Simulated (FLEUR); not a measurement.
# FeCo (Wairauite): which magnetic order is lowest, part 2 of 4

Aim: find out whether FeCo (Wairauite) carries moments, and which collinear order costs least.

FLEUR MaX-R8.1; PBE; all-electron FLAPW, Dirac cores, scalar-relativistic bands.

So far, largest spin moment in the muffin-tin sphere (μB): step 2 (start 1: ferro ++) 2.85.

### Step 3. Run 2 (antiferro q=(0,1/2,1/2) +-+-)

An opposed order shows whether neighbours prefer unlike signs.

This order needs a doubled cell of 4 atoms. The mesh is halved along the doubled vector, so that both cells sample the same points. The k list default-1 (kpts.xml, not shown) is a Γ-centred 10×5×10 mesh.

File inp.xml:

```
<?xml version="1.0" encoding="UTF-8" standalone="no"?>
<fleurInput fleurInputVersion="0.39">
   <comment>
      FeCo
   </comment>
   <calculationSetup>
      <cutoffs Kmax="3.6" Gmax="10.8" GmaxXC="10.8" numbands="0"/>
      <scfLoop itmax="90" minDistance="0.00002" maxIterBroyd="15" imix="Anderson" alpha="0.05" precondParam="0.0" spinf="2.0" sdNocoIR="T"/>
      <coreElectrons ctail="T" frcor="F" kcrel="0" coretail_lmax="0"/>
      <xcFunctional name="pbe" relativisticCorrections="F"/>
      <magnetism jspins="2"/>
      <soc l_soc="F" theta="0.0" phi="0.0" spav="F"/>
      <expertModes spex="0" secvar="F"/>
      <geometryOptimization l_f="F" forcealpha="1.0" forcemix="BFGS" epsdisp="0.00001" epsforce="0.00001"/>
      <ldaU l_linMix="F" mixParam="0.05" spinf="1.0"/>
   </calculationSetup>
   <cell>
      <bzIntegration valenceElectrons="66.0" mode="hist" fermiSmearingEnergy="0.00110248">
         <kPointListSelection listName="default-1"/>
         <xi:include xmlns:xi="http://www.w3.org/2001/XInclude" href="kpts.xml"> </xi:include>
      </bzIntegration>
      <xi:include xmlns:xi="http://www.w3.org/2001/XInclude" href="sym.xml"> </xi:include>
      <bulkLattice scale="1.0">
         <bravaisMatrix>
            <row-1>    5.3989475379821998     0.0000000000000000     0.0000000000000000</row-1>
            <row-2>    0.0000000000000000    10.7978950759643997     0.0000000000000000</row-2>
            <row-3>    0.0000000000000000     5.3989475379821998     5.3989475379821998</row-3>
         </bravaisMatrix>
      </bulkLattice>
   </cell>
   <atomSpecies>
      <species name="Iron (Fe) 2.801" element="Fe" atomicNumber="26">
         <mtSphere radius="2.28" gridPoints="753" logIncrement="0.016"/>
         <atomicCutoffs lmax="8" lnonsphr="6"/>
         <electronConfig flipSpins="F">
            <coreConfig>(1s1/2) (2s1/2) (2p1/2) (2p3/2)</coreConfig>
            <valenceConfig>(3s1/2) (3p1/2) (3p3/2) (4s1/2) (3d3/2) (3d5/2)</valenceConfig>
            <stateOccupation state="(3d3/2)" spinUp="1.4005" spinDown="0.9995"/>
            <stateOccupation state="(3d5/2)" spinUp="3.0" spinDown="0.6"/>
         </electronConfig>
         <energyParameters s="4" p="4" d="3" f="4"/>
         <lo type="SCLO" l="0" n="3" eDeriv="0"/>
         <lo type="SCLO" l="1" n="3" eDeriv="0"/>
      </species>
      <species name="Iron (Fe) -2.801" element="Fe" atomicNumber="26">
         <mtSphere radius="2.28" gridPoints="753" logIncrement="0.016"/>
         <atomicCutoffs lmax="8" lnonsphr="6"/>
         <electronConfig flipSpins="F">
            <coreConfig>(1s1/2) (2s1/2) (2p1/2) (2p3/2)</coreConfig>
            <valenceConfig>(3s1/2) (3p1/2) (3p3/2) (4s1/2) (3d3/2) (3d5/2)</valenceConfig>
            <stateOccupation state="(3d3/2)" spinUp="0.9995" spinDown="1.4005"/>
            <stateOccupation state="(3d5/2)" spinUp="0.6" spinDown="3.0"/>
         </electronConfig>
         <energyParameters s="4" p="4" d="3" f="4"/>
         <lo type="SCLO" l="0" n="3" eDeriv="0"/>
         <lo type="SCLO" l="1" n="3" eDeriv="0"/>
      </species>
      <species name="Cobalt (Co2.000" element="Co" atomicNumber="27">
         <mtSphere radius="2.28" gridPoints="753" logIncrement="0.016"/>
         <atomicCutoffs lmax="8" lnonsphr="6"/>
         <electronConfig flipSpins="F">
            <coreConfig>(1s1/2) (2s1/2) (2p1/2) (2p3/2)</coreConfig>
            <valenceConfig>(3s1/2) (3p1/2) (3p3/2) (4s1/2) (3d3/2) (3d5/2)</valenceConfig>
            <stateOccupation state="(3d3/2)" spinUp="1.5" spinDown="1.3"/>
            <stateOccupation state="(3d5/2)" spinUp="3.0" spinDown="1.2"/>
         </electronConfig>
         <energyParameters s="4" p="4" d="3" f="4"/>
         <lo type="SCLO" l="0" n="3" eDeriv="0"/>
         <lo type="SCLO" l="1" n="3" eDeriv="0"/>
      </species>
      <species name="Cobalt (Co-2.000" element="Co" atomicNumber="27">
         <mtSphere radius="2.28" gridPoints="753" logIncrement="0.016"/>
         <atomicCutoffs lmax="8" lnonsphr="6"/>
         <electronConfig flipSpins="F">
            <coreConfig>(1s1/2) (2s1/2) (2p1/2) (2p3/2)</coreConfig>
            <valenceConfig>(3s1/2) (3p1/2) (3p3/2) (4s1/2) (3d3/2) (3d5/2)</valenceConfig>
            <stateOccupation state="(3d3/2)" spinUp="1.3" spinDown="1.5"/>
            <stateOccupation state="(3d5/2)" spinUp="1.2" spinDown="3.0"/>
         </electronConfig>
         <energyParameters s="4" p="4" d="3" f="4"/>
         <lo type="SCLO" l="0" n="3" eDeriv="0"/>
         <lo type="SCLO" l="1" n="3" eDeriv="0"/>
      </species>
   </atomSpecies>
   <atomGroups>
      <atomGroup species="Iron (Fe) 2.801">
         <relPos label="                   1">1.000/2.000 .0000000000 1.000/2.000</relPos>
         <force calculate="T" relaxXYZ="TTT"/>
      </atomGroup>
      <atomGroup species="Iron (Fe) -2.801">
         <relPos label="                   2">1.000/2.000 1.000/2.000 1.000/2.000</relPos>
         <force calculate="T" relaxXYZ="TTT"/>
      </atomGroup>
      <atomGroup species="Cobalt (Co2.000">
         <relPos label="                   3">.0000000000 .0000000000 .0000000000</relPos>
         <force calculate="T" relaxXYZ="TTT"/>
      </atomGroup>
      <atomGroup species="Cobalt (Co-2.000">
         <relPos label="                   4">.0000000000 1.000/2.000 .0000000000</relPos>
         <force calculate="T" relaxXYZ="TTT"/>
      </atomGroup>
   </atomGroups>
   <output dos="F" band="F" slice="F">
      <bandDOS minEnergy="-.5*Htr" maxEnergy="0.5*Htr" sigma="0.015" storeEVData="T"/>
      <plotting iplot="0" polar="F">
         <plot TwoD="T" vec1="  1.0  0.0  0.0" vec2="  0.0  1.0  0.0" vec3="  0.0  0.0  1.0" zero="  0.0  0.0  0.0" file="plot"/>
      </plotting>
      <moessbauerParams electricFieldGradient="F" isomerShift="F" coreHyperfine="F" valenceHyperfine="F"/>
   </output>
</fleurInput>
```

File crystal.txt:

```
FeCo
&input film=F cartesian=F /
2.85700000000  0.00000000000  0.00000000000
0.00000000000  5.71400000000  0.00000000000
0.00000000000  2.85700000000  2.85700000000
1.8897261246
1.0 1.0 1.0

4
26 0.50000000000  0.00000000000  0.50000000000 : 2.801
26 0.50000000000  0.50000000000  0.50000000000 : -2.801
27 0.00000000000  0.00000000000  0.00000000000 : 2.000
27 0.00000000000  0.50000000000  0.00000000000 : -2.000

&kpt div1=10 div2=5 div3=10 gamma=T /
```

Command:

```sh
$ OMP_NUM_THREADS=1 inpgen -f crystal.txt > inpgen.log  # inp.xml is then edited as shown
$ OMP_NUM_THREADS=1 mpirun -n 4 fleur_MPI > fleur.log
```

Log:

```text
[banner, memory and clock lines left out]
Welcome to FLEUR        (www.flapw.de)
      MaX-Release 8.1          (www.max-centre.eu)

 ========== k-point set info ==========
 Selected k-point list: default-1
 k-point list type: mesh
 10 x 5 x 10
 Number of k points: 156

 ------------Calculation Setup---------------------------
 Number of PE/node        :            4
 Number of OMP-threads    :            1
 k-points in parallel     :            4
 pe's per k-point         :            1
 No of k-point loops      :           39
 Eigenvalue solver        :       lapack
 Number of basis functions:          296
 Approximate size of matrices (H+S) per k-point:         0.001 GB
 Iteration:     1   Distance:      21.40051330 me/bohr^3
 Iteration:     2   Distance:      13.19951875 me/bohr^3
 Iteration:     3   Distance:      13.33052597 me/bohr^3
 Iteration:     4   Distance:      10.12684259 me/bohr^3
 Iteration:     5   Distance:      10.47562854 me/bohr^3
 Iteration:     6   Distance:       3.79047956 me/bohr^3
 Iteration:     7   Distance:       3.80356895 me/bohr^3
 Iteration:     8   Distance:       2.88823589 me/bohr^3
 Iteration:     9   Distance:       2.38362870 me/bohr^3
 Iteration:    10   Distance:       1.86986352 me/bohr^3
[... 21 iterations left out ...]
 Iteration:    32   Distance:       0.00148489 me/bohr^3
 Iteration:    33   Distance:       0.00129148 me/bohr^3
 Iteration:    34   Distance:       0.00077416 me/bohr^3
 Iteration:    35   Distance:       0.00063937 me/bohr^3
 Iteration:    36   Distance:       0.00033593 me/bohr^3
 Iteration:    37   Distance:       0.00025703 me/bohr^3
 Iteration:    38   Distance:       0.00019812 me/bohr^3
 Iteration:    39   Distance:       0.00021458 me/bohr^3
 Iteration:    40   Distance:       0.00006654 me/bohr^3
 Iteration:    41   Distance:       0.00001601 me/bohr^3

 ********************************************************************
 Run finished successfully
 Stop message:
   all done
 ********************************************************************

--- out.xml (last complete iteration) ---
<iteration numberForCurrentRun="   41" overallNumber="   41">
         [... left out ...]
         <bandgap value="0.0000000154" units="eV"/>
         <sumValenceSingleParticleEnergies value="-56.2874359893" units="Htr"/>
         <FermiEnergy value="0.3459975694" units="Htr"/>
         <valenceDensity>
            <mtCharges spin="1">
               <mtCharge atomType="1" total="8.7668963" s="1.2012395" p="3.1978240" d="4.3510956" f="0.0131874"/>
               <mtCharge atomType="2" total="5.9944086" s="1.1829407" p="3.1680444" d="1.6266712" f="0.0129850"/>
               <mtCharge atomType="3" total="8.3949772" s="1.2044332" p="3.1976611" d="3.9780785" f="0.0114261"/>
               <mtCharge atomType="4" total="7.6269061" s="1.1999312" p="3.1917192" d="3.2203919" f="0.0113947"/>
            </mtCharges>
            <mtCharges spin="2">
               <mtCharge atomType="1" total="5.9944086" s="1.1829407" p="3.1680444" d="1.6266712" f="0.0129850"/>
               <mtCharge atomType="2" total="8.7668963" s="1.2012395" p="3.1978240" d="4.3510956" f="0.0131874"/>
               <mtCharge atomType="3" total="7.6269061" s="1.1999312" p="3.1917192" d="3.2203919" f="0.0113947"/>
               <mtCharge atomType="4" total="8.3949771" s="1.2044332" p="3.1976611" d="3.9780785" f="0.0114261"/>
            </mtCharges>
            <spinDependentCharge spin="1" total="33.0000000" interstitial="2.2168118" mtSpheres="30.7831882"/>
            <spinDependentCharge spin="2" total="33.0000000" interstitial="2.2168118" mtSpheres="30.7831882"/>
            <totalCharge value="66.0000000000"/>
         </valenceDensity>
         [... left out ...]
         <magneticMomentsInMTSpheres units="muBohr">
            <globalMagMoment atomType="1" vec="0.00000   0.00000   2.77249"/>
            <localMagMoment atomType="1" vec="0.00000   0.00000   2.77249"/>
            <globalMagMoment atomType="2" vec="0.00000   0.00000  -2.77249"/>
            <localMagMoment atomType="2" vec="0.00000   0.00000  -2.77249"/>
            <globalMagMoment atomType="3" vec="0.00000   0.00000   0.76807"/>
            <localMagMoment atomType="3" vec="0.00000   0.00000   0.76807"/>
            <globalMagMoment atomType="4" vec="0.00000   0.00000  -0.76807"/>
            <localMagMoment atomType="4" vec="0.00000   0.00000  -0.76807"/>
         </magneticMomentsInMTSpheres>
         [... left out ...]
         <totalEnergy value="    -5332.5236156012" units="Htr">
            <sumOfEigenvalues value="    -3076.7428282717">
               <coreElectrons value="-3020.4553922824"/>
               <valenceElectrons value="-56.2874359893"/>
            </sumOfEigenvalues>
            <densityCoulombPotentialIntegral value="-8185.0884492609"/>
            <densityEffectivePotentialIntegral value="-8485.2961149162"/>
            <chargeDenXCDenIntegral value="-231.2321625053"/>
            <FockExchangeEnergyValence value="0.0000000000"/>
            <FockExchangeEnergyCore value="0.0000000000"/>
         [... left out ...]
            <tkbTimesEntropy value="0.0005469220"/>
            <freeEnergy value="-5332.5241625232"/>
            <extrapolationTo0K value="-5332.5238890622"/>
         </totalEnergy>
         <densityConvergence units="me/bohr^3">
            <chargeDensity spin="1" distance="0.0000111879"/>
            <chargeDensity spin="2" distance="0.0000112602"/>
            <overallChargeDensity distance="0.0000160129"/>
            <spinDensity distance="0.0000157325"/>
         </densityConvergence>
      </iteration>
```

Elapsed: 1.7 min, on 4 MPI ranks of AMD EPYC 9R45, shared host; peak memory 0.41 GiB; 6.7 min of CPU time.

Spin moment in the muffin-tin sphere by atom:

```csv
atom,spin moment in the muffin-tin sphere (μB)
Fe1,2.77
Fe2,-2.77
Co3,0.77
Co4,-0.77
```

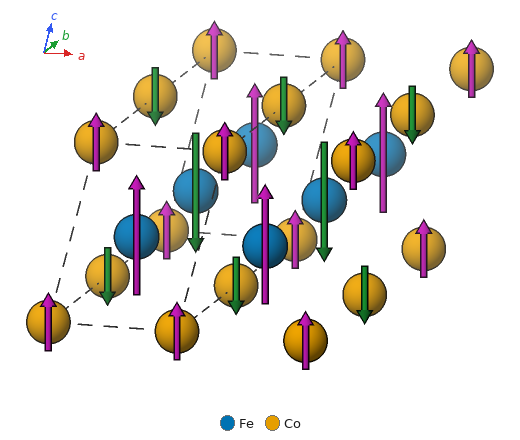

Spin moment in the muffin-tin sphere as arrows, the longest 2.77 μB. Up and down stand for the sign. Arrows give size and sign along the axis of quantisation, drawn up and down the page. Each arrow also spans its atom, so small moments look longer than they are. The two directions have two colours. 2×1×1 cells are drawn. Some periodic images of atoms are drawn too.

This step gave:

```yaml
free_energy: -145105.3747 eV
program_s_band_gap_on_this_mesh_in_a_metal_only_a_level_spacing: 1.54e-8 eV
magnetization: 0 μB
final_state: antiferromagnetic
```

It lies 293 meV a seeded atom over the first start, and its largest moment is 2.77 μB against 2.85 μB.

### Step 4. Start 3: ferri +-

Reversing part of the moments tests the sign of the couplings between them.

The k list default-1 (kpts.xml, not shown) is a Γ-centred 10×10×10 mesh.

File inp.xml:

```
<?xml version="1.0" encoding="UTF-8" standalone="no"?>
<fleurInput fleurInputVersion="0.39">
   <comment>
      FeCo
   </comment>
   <calculationSetup>
      <cutoffs Kmax="3.6" Gmax="10.8" GmaxXC="10.8" numbands="0"/>
      <scfLoop itmax="90" minDistance="0.00002" maxIterBroyd="15" imix="Anderson" alpha="0.05" precondParam="0.0" spinf="2.0" sdNocoIR="T"/>
      <coreElectrons ctail="T" frcor="F" kcrel="0" coretail_lmax="0"/>
      <xcFunctional name="pbe" relativisticCorrections="F"/>
      <magnetism jspins="2"/>
      <soc l_soc="F" theta="0.0" phi="0.0" spav="F"/>
      <expertModes spex="0" secvar="F"/>
      <geometryOptimization l_f="F" forcealpha="1.0" forcemix="BFGS" epsdisp="0.00001" epsforce="0.00001"/>
      <ldaU l_linMix="F" mixParam="0.05" spinf="1.0"/>
   </calculationSetup>
   <cell>
      <bzIntegration valenceElectrons="33.0" mode="hist" fermiSmearingEnergy="0.00110248">
         <kPointListSelection listName="default-1"/>
         <xi:include xmlns:xi="http://www.w3.org/2001/XInclude" href="kpts.xml"> </xi:include>
      </bzIntegration>
      <xi:include xmlns:xi="http://www.w3.org/2001/XInclude" href="sym.xml"> </xi:include>
      <bulkLattice scale="1.0">
         <bravaisMatrix>
            <row-1>    5.3989475379821998     0.0000000000000000     0.0000000000000000</row-1>
            <row-2>    0.0000000000000000     5.3989475379821998     0.0000000000000000</row-2>
            <row-3>    0.0000000000000000     0.0000000000000000     5.3989475379821998</row-3>
         </bravaisMatrix>
      </bulkLattice>
   </cell>
   <atomSpecies>
      <species name="Iron (Fe) 2.801" element="Fe" atomicNumber="26">
         <mtSphere radius="2.28" gridPoints="753" logIncrement="0.016"/>
         <atomicCutoffs lmax="8" lnonsphr="6"/>
         <electronConfig flipSpins="F">
            <coreConfig>(1s1/2) (2s1/2) (2p1/2) (2p3/2)</coreConfig>
            <valenceConfig>(3s1/2) (3p1/2) (3p3/2) (4s1/2) (3d3/2) (3d5/2)</valenceConfig>
            <stateOccupation state="(3d3/2)" spinUp="1.4005" spinDown="0.9995"/>
            <stateOccupation state="(3d5/2)" spinUp="3.0" spinDown="0.6"/>
         </electronConfig>
         <energyParameters s="4" p="4" d="3" f="4"/>
         <lo type="SCLO" l="0" n="3" eDeriv="0"/>
         <lo type="SCLO" l="1" n="3" eDeriv="0"/>
      </species>
      <species name="Cobalt (Co-2.000" element="Co" atomicNumber="27">
         <mtSphere radius="2.28" gridPoints="753" logIncrement="0.016"/>
         <atomicCutoffs lmax="8" lnonsphr="6"/>
         <electronConfig flipSpins="F">
            <coreConfig>(1s1/2) (2s1/2) (2p1/2) (2p3/2)</coreConfig>
            <valenceConfig>(3s1/2) (3p1/2) (3p3/2) (4s1/2) (3d3/2) (3d5/2)</valenceConfig>
            <stateOccupation state="(3d3/2)" spinUp="1.3" spinDown="1.5"/>
            <stateOccupation state="(3d5/2)" spinUp="1.2" spinDown="3.0"/>
         </electronConfig>
         <energyParameters s="4" p="4" d="3" f="4"/>
         <lo type="SCLO" l="0" n="3" eDeriv="0"/>
         <lo type="SCLO" l="1" n="3" eDeriv="0"/>
      </species>
   </atomSpecies>
   <atomGroups>
      <atomGroup species="Iron (Fe) 2.801">
         <relPos label="                   1">1.000/2.000 1.000/2.000 1.000/2.000</relPos>
         <force calculate="T" relaxXYZ="TTT"/>
      </atomGroup>
      <atomGroup species="Cobalt (Co-2.000">
         <relPos label="                   2">.0000000000 .0000000000 .0000000000</relPos>
         <force calculate="T" relaxXYZ="TTT"/>
      </atomGroup>
   </atomGroups>
   <output dos="F" band="F" slice="F">
      <bandDOS minEnergy="-.5*Htr" maxEnergy="0.5*Htr" sigma="0.015" storeEVData="T"/>
      <plotting iplot="0" polar="F">
         <plot TwoD="T" vec1="  1.0  0.0  0.0" vec2="  0.0  1.0  0.0" vec3="  0.0  0.0  1.0" zero="  0.0  0.0  0.0" file="plot"/>
      </plotting>
      <moessbauerParams electricFieldGradient="F" isomerShift="F" coreHyperfine="F" valenceHyperfine="F"/>
   </output>
</fleurInput>
```

File crystal.txt:

```
FeCo
&input film=F cartesian=F /
2.85700000000  0.00000000000  0.00000000000
0.00000000000  2.85700000000  0.00000000000
0.00000000000  0.00000000000  2.85700000000
1.8897261246
1.0 1.0 1.0

2
26 0.50000000000  0.50000000000  0.50000000000 : 2.801
27 0.00000000000  0.00000000000  0.00000000000 : -2.000

&kpt div1=10 div2=10 div3=10 gamma=T /
```

Log:

```text
[banner, memory and clock lines left out]
Welcome to FLEUR        (www.flapw.de)
      MaX-Release 8.1          (www.max-centre.eu)

 ========== k-point set info ==========
 Selected k-point list: default-1
 k-point list type: mesh
 10 x 10 x 10
 Number of k points: 56

 [... set-up left out ...]
 Iteration:     1   Distance:      22.18253717 me/bohr^3
 Iteration:     2   Distance:      15.60965497 me/bohr^3
 Iteration:     3   Distance:      15.36711060 me/bohr^3
 Iteration:     4   Distance:      13.62878170 me/bohr^3
 Iteration:     5   Distance:      13.77503593 me/bohr^3
[...]
<sumOfEigenvalues value="    -1538.4243026215">
               <coreElectrons value="-1510.2118500391"/>
               <valenceElectrons value="-28.2124525824"/>
            </sumOfEigenvalues>
         [... left out ...]
            <freeEnergy value="-2666.2835961965"/>
            <extrapolationTo0K value="-2666.2835246490"/>
         </totalEnergy>
         <densityConvergence units="me/bohr^3">
            <chargeDensity spin="1" distance="0.0000026144"/>
            <chargeDensity spin="2" distance="0.0000049586"/>
            <overallChargeDensity distance="0.0000040851"/>
            <spinDensity distance="0.0000067940"/>
         </densityConvergence>
      </iteration>
```

It took 12 s on 4 MPI ranks; peak memory 0.23 GiB.

Spin moment in the muffin-tin sphere by atom:

```csv
atom,spin moment in the muffin-tin sphere (μB)
Fe1,2.85
Co2,1.82
```

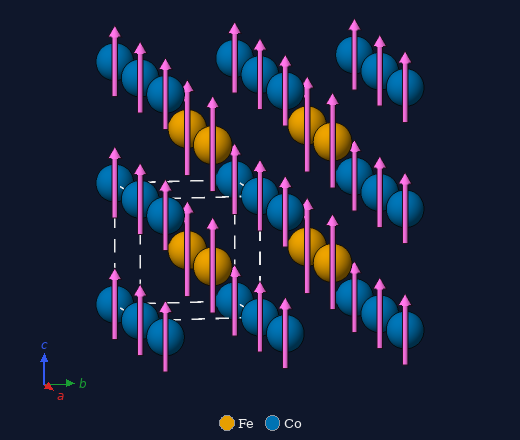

Spin moment in the muffin-tin sphere as arrows, the longest 2.85 μB. Up and down stand for the sign. Arrows give size and sign along the axis of quantisation, drawn up and down the page. 2×2×2 cells are drawn. Some periodic images of atoms are drawn too.

This step gave:

| Property | Result |
| --- | --- |
| free energy | -72553.2728 eV |
| program's band gap on this mesh (in a metal only a level spacing) | 8.35e-4 eV |
| magnetization | 4.557 μB |
| final state | ferromagnetic |

The typed pattern was not kept: a seeded moment turned or collapsed.

It lies level with the first start, and its largest moment is 2.85 μB against 2.85 μB.

(Part 2 of 4 ends here.)

[Logs and program files are shortened in this print: banners, set-up blocks, solver, clock and traceback lines can be left out without a mark of their own.]

[Logs are printed without paths, hosts, clocks, repeated set-up lines and the standing remarks that a program may print on its own settings, such as how far it seeks lower states.]

[Hosts, paths, dates, database ids (printed as entryN), source tags and the programs' standing remarks are cut or masked in the printed files.]

[Where a cell is said to come from a database of computed structures, the database is the Materials Project.]
